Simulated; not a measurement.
In24Sb23O: geometry relaxation (part 1 of 3)

- system: In24Sb23O (defect cell, 48 atoms in the cell)
- method: DFT PBE, scalar-relativistic, plane waves, PAW, spin-polarised

The structure derives from a Materials Project entry.

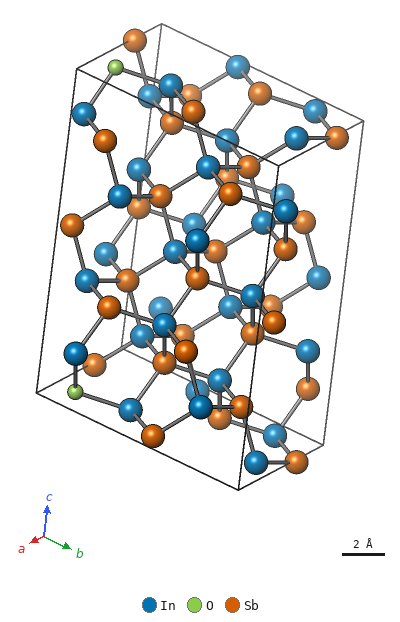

The structure as given in the input (ball-and-stick view of the cell of the calculation, seen slightly off an axis). An atom can appear more than once, as a periodic image. Near neighbours in the periodic cell (some may lie outside the picture): In has 4 Sb at 2.84 to 2.85 Å; In has 1 O at 2.80 to 2.85 Å and 3 Sb at 2.80 to 2.89 Å; O has 4 In at 2.80 to 2.85 Å; Sb has 4 In at 2.80 to 2.89 Å.

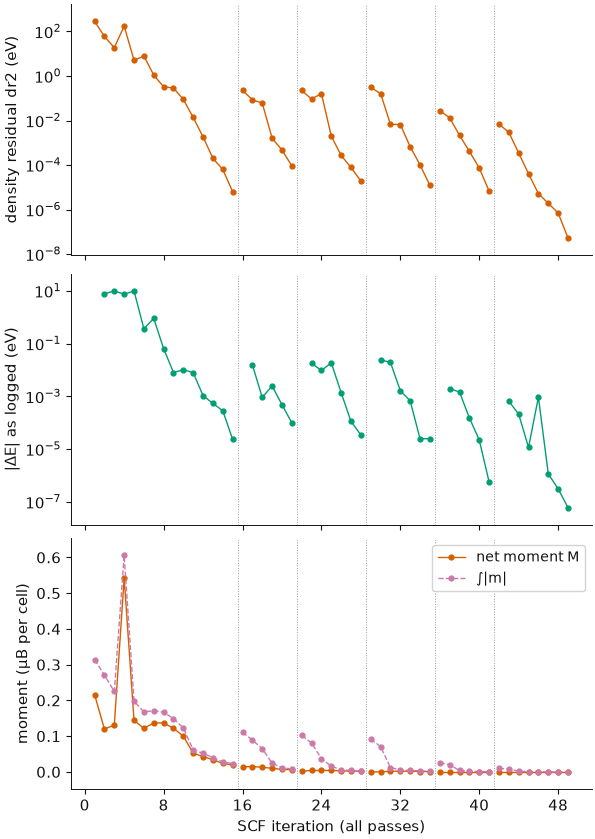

Convergence of the self-consistent field: density residual dr2, size of the energy change and magnetic moment against the SCF iteration. The dotted lines part the SCF passes of the relaxation: geometry steps, rejected trials and re-solves on a re-selected basis. The 6 passes take 6 to 15 iterations each, 49 in all. The net moment goes from 0.2 to 0.0 μB per cell, and ∫|m| falls to zero.

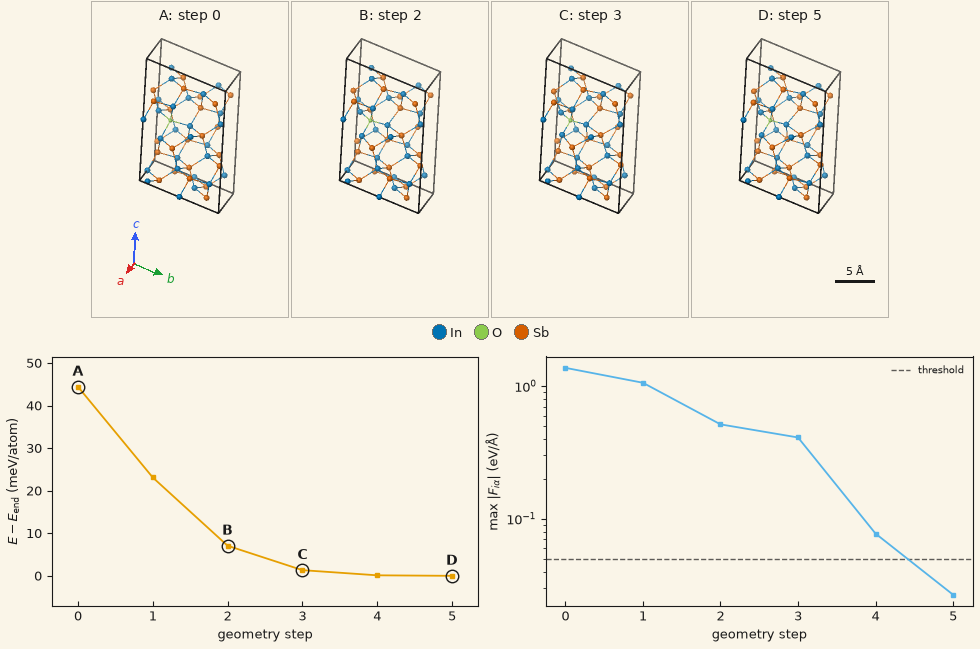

Frames of the relaxation (ball-and-stick view of the cell of the calculation (origin shifted), seen slightly off an axis) above the curves, on which the letters mark them (the first geometry is step 0 here and step 1 in the log).

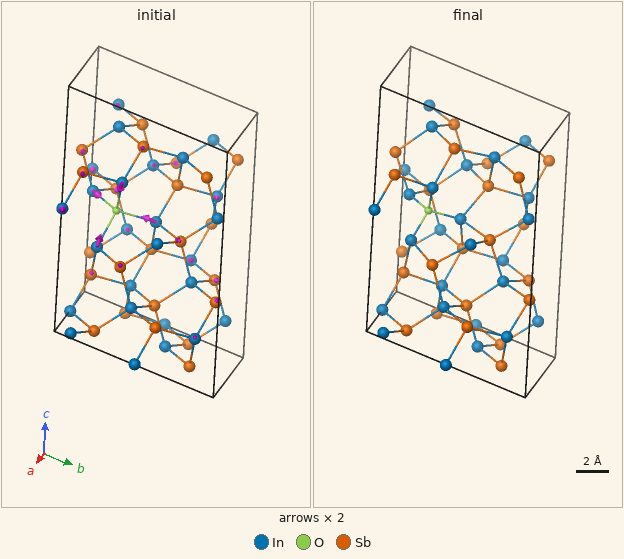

Before (left) and after (right) the relaxation, at one scale (ball-and-stick view of the cell of the calculation (origin shifted), seen slightly off an axis). The pink arrows give the displacements, magnified 2 times. The atom that moves furthest is In13 (0.54 Å). Largest moves by element: In 0.54 Å, Sb 0.26 Å. O stays in place. The cell doesn't change. Distances before and after: In13–O25 2.853 → 2.318 Å, In2–O25 2.840 → 2.317 Å, In15–O25 2.831 → 2.337 Å, In24–O25 2.801 → 2.326 Å. Among the angles that change: Sb27–In14–Sb36 109.2° → 95.8°, Sb35–In13–Sb38 110.1° → 98.7°, O25–In13–Sb28 109.3° → 120.0°. The energy falls by 44.4 meV per atom in 5 geometry steps. The largest force component goes from 1.4 to 0.027 eV/Å. (Atoms are counted from 1 in the order of the input.)

The input and output of the run follow.

Input file
```yaml
crystal:
  lattice:
    - [0.0, 8.005246, 7.616298]
    - [0.0, -8.005246, 7.616298]
    - [13.875285, 0.0, -7.616298]
  atoms:
    - { symbol: In, position: [0.078134, 0.410015, 0.0] }
    - { symbol: In, position: [0.5768671786, 0.9104701627, -0.000684847], spin: 0.5 }
    - { symbol: In, position: [0.411467, 0.243348, 0.166667] }
    - { symbol: In, position: [0.911467, 0.743348, 0.166667] }
    - { symbol: In, position: [0.744801, 0.076682, 0.333333] }
    - { symbol: In, position: [0.244801, 0.576682, 0.333333] }
    - { symbol: In, position: [0.078134, 0.910015, 0.5] }
    - { symbol: In, position: [0.578134, 0.410015, 0.5] }
    - { symbol: In, position: [0.411467, 0.743348, 0.666667] }
    - { symbol: In, position: [0.911467, 0.243348, 0.666667] }
    - { symbol: In, position: [0.744801, 0.576682, 0.833333] }
    - { symbol: In, position: [0.244801, 0.076682, 0.833333] }
    - { symbol: In, position: [0.6573825362, 0.322917793, -0.0031072866], spin: 0.5 }
    - { symbol: In, position: [0.160015, 0.828134, 0.0] }
    - { symbol: In, position: [0.9925169057, 0.1584267555, 0.1675910318], spin: 0.5 }
    - { symbol: In, position: [0.493348, 0.661467, 0.166667] }
    - { symbol: In, position: [0.326682, 0.994801, 0.333333] }
    - { symbol: In, position: [0.826682, 0.494801, 0.333333] }
    - { symbol: In, position: [0.660015, 0.828134, 0.5] }
    - { symbol: In, position: [0.160015, 0.328134, 0.5] }
    - { symbol: In, position: [0.993348, 0.661467, 0.666667] }
    - { symbol: In, position: [0.493348, 0.161467, 0.666667] }
    - { symbol: In, position: [0.326682, 0.494801, 0.833333] }
    - { symbol: In, position: [0.8323641181, 0.9987803501, 0.8363833899], spin: 0.5 }
    - { symbol: O, position: [0.7657185781, 0.0945222714, -0.0005916207], spin: 0.5 }
    - { symbol: Sb, position: [0.263676, 0.598175, 0.0] }
    - { symbol: Sb, position: [0.097009, 0.931508, 0.166667] }
    - { symbol: Sb, position: [0.597009, 0.431508, 0.166667] }
    - { symbol: Sb, position: [0.430343, 0.764842, 0.333333] }
    - { symbol: Sb, position: [0.930343, 0.264842, 0.333333] }
    - { symbol: Sb, position: [0.763676, 0.598175, 0.5] }
    - { symbol: Sb, position: [0.263676, 0.098175, 0.5] }
    - { symbol: Sb, position: [0.097009, 0.431508, 0.666667] }
    - { symbol: Sb, position: [0.597009, 0.931508, 0.666667] }
    - { symbol: Sb, position: [0.430343, 0.264842, 0.833333] }
    - { symbol: Sb, position: [0.930343, 0.764842, 0.833333] }
    - { symbol: Sb, position: [0.348175, 0.013676, 0.0] }
    - { symbol: Sb, position: [0.848175, 0.513676, 0.0] }
    - { symbol: Sb, position: [0.681508, 0.847009, 0.166667] }
    - { symbol: Sb, position: [0.181508, 0.347009, 0.166667] }
    - { symbol: Sb, position: [0.014842, 0.680343, 0.333333] }
    - { symbol: Sb, position: [0.514842, 0.180343, 0.333333] }
    - { symbol: Sb, position: [0.348175, 0.513676, 0.5] }
    - { symbol: Sb, position: [0.848175, 0.013676, 0.5] }
    - { symbol: Sb, position: [0.681508, 0.347009, 0.666667] }
    - { symbol: Sb, position: [0.181508, 0.847009, 0.666667] }
    - { symbol: Sb, position: [0.014842, 0.180343, 0.833333] }
    - { symbol: Sb, position: [0.514842, 0.680343, 0.833333] }
magnetization:
  spin_polarized: true
basis:
  ecutwfc: 420
  fft_grid_basis: typed
kpoints:
  mp_grid: { grid: [1, 1, 1] }
hamiltonian:
  xc: pbe
  pseudopotentials: { kind: paw }
scf:
  occupations: { method: gaussian, width: 0.05 }
output:
  forces: true
  stress: false
  eigenvalues: false
  bader: false
  write_density: false
  volumetric_format: npy
  populations: true
relax:
  adjacent_minimum: "off"
  max_steps: 30
  f_tol: 0.05
```

Run as:
```bash
dft run input.yaml --threads 8 --pin off --max-ram 16384MiB --backend cpu --events-out ev --progress --plain --runs-dir out
```

Log
```
settings of this run that can trade accuracy for cost: output.eigenvalues: false. Do not mix this run's numbers with those of runs without the same settings; the input reference describes each key
Engine: dft, x86_64-unknown-linux-gnu
Pseudopotentials: kind: paw
Pseudopotential: In, paw, valence charge 13, recommended cutoff 420 eV (normal), In.paw
Pseudopotential: O, paw, valence charge 6, recommended cutoff 420 eV (normal), O.paw
Pseudopotential: Sb, paw, valence charge 15, recommended cutoff 420 eV (normal), Sb.paw
Functional definition: PBE
  parameter kappa = 0.804
  parameter beta = 0.06672455060314922
  exchange = pbe_x(kappa = kappa, mu = beta*pi^2/3)
  correlation = pbe_c(beta = beta)
Crystal: 48 atoms, lattice volume = 1691.962 Å³
Basis set: ecut = 420 eV, 33113 PW (Γ), exchange–correlation on 150×150×216 points (8 copies of the dense FFT grid, shifted against one another)
Bands: 400, of which v1, the nominal top of the filled ones, is band 332 counted from 1 (331 counted from 0)
Symmetry: 1 space group operations
Space group: P1 (ITA 1), of the structure as read, at distance tolerance 1.2e-4 Å
Magnetic group: BNS 1.1 (UNI 1), of the structure as read, at distance tolerance 1.2e-4 Å
k-points: 1
Non-local potential: In, projectors of the file, l = 0: 2, l = 1: 2, l = 2: 2, l = 3: 2
Non-local potential: O, projectors of the file, l = 0: 2, l = 1: 2, l = 2: 1
Non-local potential: Sb, projectors of the file, l = 0: 2, l = 1: 2, l = 2: 2, l = 3: 2
PAW form: soft (Blöchl's): semilocal exchange-correlation on the pseudo side does not see the compensation charge
PAW one-centre angular grid: In, 590 points (default); XC on 64 Gauss nodes
PAW one-centre angular grid: O, 110 points (default); XC on 64 Gauss nodes
PAW one-centre angular grid: Sb, 590 points (default); XC on 64 Gauss nodes
Initial density: superposition of atomic densities (chi_scale 0.1, normalization cell, long waves kept (reshape's long-wave potential 0.60 eV rms))
Starting moments: Σ|m| = 2.5 μB on 5 of 48 sites
Initial wavefunctions: pseudopotential atomic-orbital guess
Functional: x = pbe(κ = 0.804, μ = 0.2195149727645171), c = pbe(β = 0.06672455060314922)
SCF iter   1: F=—  HF=-284081.586684 eV  |F-HF|=—  |Δ(HF+E_count)|=         —  Δρ=4.13e-2 (↑4.13e-2 ↓3.41e-2)  dr2=2.86e2  dr2_m=7.81e-1  M=0.216 μB ∫|m|=0.314 μB  β_m=0.30  ethr=3.10e-3  ⟨swp⟩=6.0  Hψ=3159  notcnv=0  defer=20
preconditioner: auto → Resta (q_TF=auto, 2.334 Å⁻¹)  ε∞=3.1  [insulator: Δε(μ)=0.065 eV  Ē_g=12.906 eV  σ=0.050 eV  W_gap=0.51  n_scr=362 (ndim 8)  ℏωp=18.8 eV  f_vac=0.041  D(μ)=38.18/eV (n_scr^D=236)  ε∞_Penn≈3.1]
spin=Collinear: Resta preconditioning applied to the charge; magnetization (m = ρ↑ − ρ↓) channel mixes plain (no charge-response kernel on spin).
SCF iter   2: F=—  HF=-284073.945595 eV  |F-HF|=—  |Δ(HF+E_count)|=    7.64e0  Δρ=2.82e-2 (↑2.39e-2 ↓2.82e-2)  dr2=5.96e1  dr2_m=3.75e-1  M=0.120 μB ∫|m|=0.271 μB  β_m=0.30  ethr=3.10e-3  ⟨swp⟩=4.5  Hψ=1572  notcnv=0  defer=120
preconditioner: auto → Kerker (q_TF=auto, 2.334 Å⁻¹)  [metal: Δε(μ)=0.011 eV  Ē_g=13.014 eV  σ=0.050 eV  W_gap=0.12  n_scr=362 (ndim 8)  ℏωp=18.7 eV  f_vac=0.046  D(μ)=22.48/eV (n_scr^D=102)]
spin=Collinear: Kerker preconditioning applied to the charge; magnetization (m = ρ↑ − ρ↓) channel mixes plain (no charge-response kernel on spin).
SCF iter   3: F=—  HF=-284063.947352 eV  |F-HF|=—  |Δ(HF+E_count)|=    1.00e1  Δρ=1.55e-2 (↑1.31e-2 ↓1.55e-2)  dr2=1.87e1  dr2_m=1.76e-1  M=0.131 μB ∫|m|=0.225 μB  β_m=0.30  ethr=3.10e-3  ⟨swp⟩=4.0  Hψ=1445  notcnv=0  defer=118
SCF iter   4: F=—  HF=-284071.416818 eV  |F-HF|=—  |Δ(HF+E_count)|=    7.47e0  Δρ=3.50e-2 (↑3.50e-2 ↓3.36e-2)  dr2=1.75e2  dr2_m=8.11e-2  M=0.542 μB ∫|m|=0.606 μB  β_m=0.30  ethr=2.83e-3  ⟨swp⟩=3.5  Hψ=1330  notcnv=0  defer=124
SCF iter   5: F=—  HF=-284061.505438 eV  |F-HF|=—  |Δ(HF+E_count)|=    9.91e0  Δρ=5.54e-3 (↑3.99e-3 ↓5.54e-3)  dr2=5.07e0  dr2_m=4.96e-2  M=0.144 μB ∫|m|=0.198 μB  β_m=0.30  ethr=2.83e-3  ⟨swp⟩=3.0  Hψ=1381  notcnv=0  defer=121
SCF iter   6: F=—  HF=-284061.873514 eV  |F-HF|=—  |Δ(HF+E_count)|=   3.68e-1  Δρ=7.64e-3 (↑6.33e-3 ↓7.64e-3)  dr2=7.84e0  dr2_m=2.55e-2  M=0.122 μB ∫|m|=0.168 μB  β_m=0.30  ethr=7.64e-4  ⟨swp⟩=2.0  Hψ=1365  notcnv=0  defer=121
SCF iter   7: F=—  HF=-284060.973427 eV  |F-HF|=—  |Δ(HF+E_count)|=   9.00e-1  Δρ=2.57e-3 (↑1.94e-3 ↓2.57e-3)  dr2=1.10e0  dr2_m=1.20e-2  M=0.137 μB ∫|m|=0.171 μB  β_m=0.30  ethr=7.64e-4  ⟨swp⟩=4.0  Hψ=1145  notcnv=0  defer=121
Mixer restart at iter 7: flushing history
spin-set hold released at iteration 7 (site moments contracting): the magnetisation degrees of freedom join the quasi-Newton model from the next iteration; the mixer history was flushed
SCF iter   8: F=—  HF=-284060.908367 eV  |F-HF|=—  |Δ(HF+E_count)|=   6.51e-2  Δρ=1.55e-3 (↑1.55e-3 ↓1.36e-3)  dr2=3.27e-1  dr2_m=6.05e-3  M=0.137 μB ∫|m|=0.167 μB  β_m=0.35  ethr=1.67e-4  ⟨swp⟩=2.0  Hψ=1369  notcnv=0  defer=121
SCF iter   9: F=—  HF=-284060.900327 eV  |F-HF|=—  |Δ(HF+E_count)|=   8.04e-3  Δρ=9.97e-4 (↑8.74e-4 ↓9.97e-4)  dr2=2.88e-1  dr2_m=2.32e-3  M=0.122 μB ∫|m|=0.149 μB  β_m=0.23  ethr=4.94e-5  ⟨swp⟩=2.0  Hψ=1125  notcnv=0  defer=121
SCF iter  10: F=—  HF=-284060.890082 eV  |F-HF|=—  |Δ(HF+E_count)|=   1.02e-2  Δρ=7.15e-4 (↑7.15e-4 ↓5.97e-4)  dr2=8.81e-2  dr2_m=1.52e-4  M=0.100 μB ∫|m|=0.123 μB  β_m=0.61  ethr=4.34e-5  ⟨swp⟩=2.0  Hψ=761  notcnv=0  defer=121
preconditioner: auto → Resta (q_TF=auto, 2.334 Å⁻¹)  ε∞=3.0  [insulator: Δε(μ)=0.294 eV  Ē_g=13.120 eV  σ=0.050 eV  W_gap=0.60  n_scr=362 (ndim 8)  ℏωp=18.8 eV  f_vac=0.096  D(μ)=33.33/eV (n_scr^D=204)  ε∞_Penn≈3.0]
spin=Collinear: Resta preconditioning applied to the charge; magnetization (m = ρ↑ − ρ↓) channel mixes plain (no charge-response kernel on spin).
SCF iter  11: F=—  HF=-284060.898055 eV  |F-HF|=—  |Δ(HF+E_count)|=   7.97e-3  Δρ=3.36e-4 (↑3.36e-4 ↓3.35e-4)  dr2=1.38e-2  dr2_m=5.88e-6  M=0.052 μB ∫|m|=0.062 μB  β_m=0.62  ethr=1.33e-5  ⟨swp⟩=2.5  Hψ=1129  notcnv=0  defer=121
SCF iter  12: F=—  HF=-284060.899111 eV  |F-HF|=—  |Δ(HF+E_count)|=   1.06e-3  Δρ=7.71e-5 (↑7.19e-5 ↓7.71e-5)  dr2=1.83e-3  dr2_m=4.57e-6  M=0.043 μB ∫|m|=0.052 μB  β_m=0.63  ethr=2.08e-6  ⟨swp⟩=2.0  Hψ=1233  notcnv=0  defer=121
SCF iter  13: F=—  HF=-284060.899652 eV  |F-HF|=—  |Δ(HF+E_count)|=   5.41e-4  Δρ=4.37e-5 (↑3.88e-5 ↓4.37e-5)  dr2=1.99e-4  dr2_m=3.16e-6  M=0.034 μB ∫|m|=0.040 μB  β_m=0.80  ethr=2.76e-7  ⟨swp⟩=2.0  Hψ=1113  notcnv=0  defer=121
SCF iter  14: F=—  HF=-284060.899936 eV  |F-HF|=—  |Δ(HF+E_count)|=   2.85e-4  Δρ=2.06e-5 (↑2.06e-5 ↓2.01e-5)  dr2=6.33e-5  dr2_m=6.54e-7  M=0.024 μB ∫|m|=0.028 μB  β_m=0.75  ethr=3.01e-8  ⟨swp⟩=2.0  Hψ=1113  notcnv=0  defer=121
SCF iter  15: F=-284060.899960 eV  HF=-284060.899960 eV  |F-HF|=2.04e-7  |Δ(HF+E_count)|=   2.35e-5  Δρ=9.32e-6 (↑6.63e-6 ↓9.32e-6)  dr2=6.32e-6  dr2_m=3.41e-7  M=0.019 μB ∫|m|=0.023 μB  ethr=9.43e-9  ⟨swp⟩=3.0  Hψ=1906  notcnv=0
WARN: the starting moments were not kept: the SCF closed with an absolute magnetisation of 2.2e-2 μB, where they sum to 2.5 μB in size (5 sites). That is at most 0.1 of that sum. Measured as dr2_m measures the in/out step, that magnetisation stands 6.5e-6 eV from none, at or under the dr2_threshold of 6.3e-5 eV: it is no larger than a step whose dr2_m would equal this threshold. The system may hold no moment; this SCF shows only that its start led to no more than that. To try another start: raise the starting moments (crystal.atoms[].spin, magnetization.per_species, magnetization.initial_magnetization, or on a non-collinear deck that types none of these the spinor_matrix: blocks that start its atoms; where the total moment is fixed, keep their sum and leave initial_magnetization as it is; typed ones take the place of any that the run laid by itself, positive ones on a crystal's lanthanoids without a Hubbard term where scf.initial_density.shell_occupations: [] is typed) or, if the notice of its spin-set hold's release reads "site moments contracting" or "site moments show no strong build", lengthen the hold (scf.mixing.spin_hold: { on: { confirm: 4 } }). Each may lead to a state that holds a moment. A second SCF, from the converged charge density, with the starting moments and any scf.initial_density.shell_occupations laid on it anew, would have followed, and was not run: the deck does not ask for one (magnetization.retry_lost_moments is false, the default). To let it run, set magnetization.retry_lost_moments: true and run the deck again, where that key's refused combinations let it; where memory then withholds it, that run's warning says so.
SCF 1 converged in 15 iterations: F = -284060.899960 eV  dr2 = 6.32e-6
  greatest PAW one-centre occupation: 0.995 electrons in one spin orbital (limit 2), on the Sb atom at site 32 (counted from 0), in its partial waves of l = 2
```

Timing: the run behind this (48 atoms in its input) took 30 s (wall time) on 8 threads of AMD EPYC 9R45 (Zen 5), with a peak memory of 3.7 GiB. The host was shared with other jobs. The program was a development build.
